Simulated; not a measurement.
**AlSiH$_{3}$F$_{2}$: single-point calculation**

- system: AlSiH$_{3}$F$_{2}$
- method: RKS wB97M-V/def2-TZVPP

The geometry comes from this level: PBE0-D4/def2-TZVP.

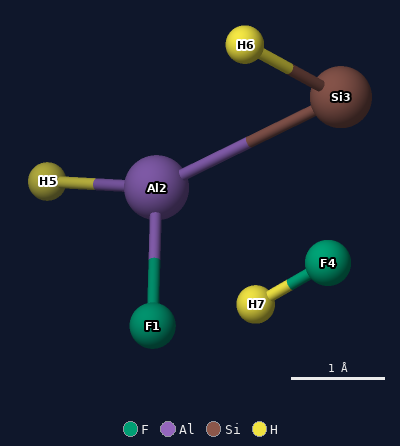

Figure 1. The input geometry (ball-and-stick view, seen at a tilt; atoms are numbered from 1 in the order of the input). Sticks mark near contacts. Bond lengths as drawn: Al–F 1.74 Å, Al–H 1.59 Å, Al–Si 2.47 Å, F–H 0.99 Å and H–Si 1.54 Å.

**Input file**
```yaml
crystal:
  periodic: [false, false, false]
  atoms:
    - {symbol: F, position_ang: [-1.008342, 0.267932, -1.107747]}
    - {symbol: Al, position_ang: [0.638430, 0.751441, -0.807751]}
    - {symbol: Si, position_ang: [1.162457, -0.867950, 0.985041]}
    - {symbol: F, position_ang: [-0.838275, -1.363626, 0.606569]}
    - {symbol: H, position_ang: [1.063034, 1.939383, -1.772300]}
    - {symbol: H, position_ang: [0.637873, 0.262716, 1.881807]}
    - {symbol: H, position_ang: [-1.105877, -0.750551, -0.119991]}
basis:
  gaussian: {orbitals: def2-TZVPP}
hamiltonian: {xc: {name: wB97M-V}}
```

Hardware: 2 threads of AMD EPYC, 31 GiB of memory available, shared host.

Launch command:
```bash
dft run in.yaml --threads 2 --pin off --events-out ev --progress --plain --max-ram 4352MiB
```

**What the program printed**
```
Functional definition: wB97M-V
  name "wB97M-V"
  cite "Mardirossian & Head-Gordon, J. Chem. Phys. 144, 214110 (2016) doi:10.1063/1.4952647"
  cite "Becke, J. Chem. Phys. 107, 8554 (1997) doi:10.1063/1.475007"
  cite "Vydrov & Van Voorhis, J. Chem. Phys. 133, 244103 (2010) doi:10.1063/1.3521275"
  # Of w^i u^j: cxij and so on, Table III.
  parameter omega = 0.3/bohr
  parameter cx = 0.15
  parameter cx01 = 1.007
  parameter cx10 = 0.259
  parameter css00 = 0.443
  parameter css04 = -1.437
  parameter css10 = -4.535
  parameter css20 = -3.390
  parameter css43 = 4.278
  parameter cos00 = 1.000
  parameter cos10 = 1.358
  parameter cos20 = 2.924
  parameter cos21 = -8.812
  parameter cos60 = -1.390
  parameter cos61 = 9.142
  parameter b = 6.0
  parameter c = 0.01
  gx(w, u) = 1 - cx + cx01*u + cx10*w
  gss(w, u) = css00 + css04*u^4 + css10*w + css20*w^2 + css43*w^4*u^3
  gos(w, u) = cos00 + cos10*w + (cos20 + cos21*u)*w^2 + (cos60 + cos61*u)*w^6
  exchange = spin_sum(e_x_unif_sr(omega)*gx(b97_w, b97_u_x)) + cx*exact_x_sr(omega) + exact_x_lr(omega)
  correlation = spin_sum(e_c_pw_mod_same_spin*gss(b97_w, b97_u_same))
      + integral(e_c_pw_mod_opposite_spin*gos(b97_w_opposite, b97_u_opposite)) + vv10(b, c)
1052 factors; their error is unknown
232 factors; integrals over basis functions are off by at most 1.4e-5 eV
mean field evaluation 1: about -19955.7637 eV, gradient 3.8e1 eV
mean field evaluation 2: about -19955.7174 eV, gradient 4.4e1 eV
mean field evaluation 4: about -19958.1372 eV, gradient 1.6e0 eV
mean field evaluation 8: about -19958.1441 eV, gradient 3.8e-2 eV
mean field evaluation 16: about -19958.1624 eV, gradient 1.1e-4 eV
mean field -19958.16235191 eV, -733.4489383044 hartree, gradient 6.2e-5 eV, S^2 0.000000; 0 other end points of the search recorded, 0 dependent functions left out
reference -19958.16239977 eV, -733.4489400632 hartree; 24, 24 occupied and 164, 164 virtual orbitals, 1052 factors
Total energy: -19958.16239977 eV, -733.4489400632 hartree
```

**Key numbers**

| quantity | value |
| --- | --- |
| outcome | converged |
| total energy | −19958.1624 eV |
| SCF solution under orbital rotations | stable |
| wall time | 3.1 s (CPU time 6.1 s) |
| peak memory | 0.54 GiB |
